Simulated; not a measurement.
# Where the states of Na₂S lie

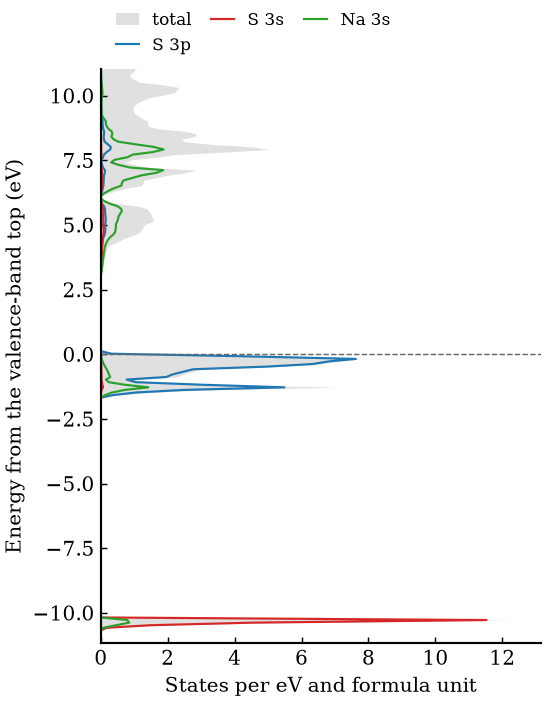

Na₂S in the cubic space group Fm3̄m; a = 6.547 Å. Calculated with the r²SCAN functional (a plane-wave cutoff of 500 eV and 8 × 8 × 8 k-points); the density of states was taken on 12 × 12 × 12 k-points. Zero is the top of the valence band. Much of the empty weight without a curve is what the projection leaves unassigned; the run counts them as Na 3p, though other empty shells have a part in them.

The uppermost 1 eV of the filled states is nearly all S 3p (95 %). The gap is 3.0 eV wide. The filled states in the plot form two groups, 8.7 eV from each other: 6 electrons per formula unit between −1.6 and 0.0 eV (S 3p leads) and 2 electrons per formula unit between −10.6 and −10.3 eV (S 3s leads). The highest peak of filled states in the plot, at about −10.3 eV, is mainly S 3s (89 %) with Na 3s (11 %).

r²SCAN as a rule gives too small a gap.

The run (SCF, bands and DOS, r2SCAN, Na2S, 3 atoms, k-mesh 8×8×8, cutoff 500 eV, dense mesh 12×12×12) took 9.1 s on 2 threads of Arm Neoverse V2, shared host.
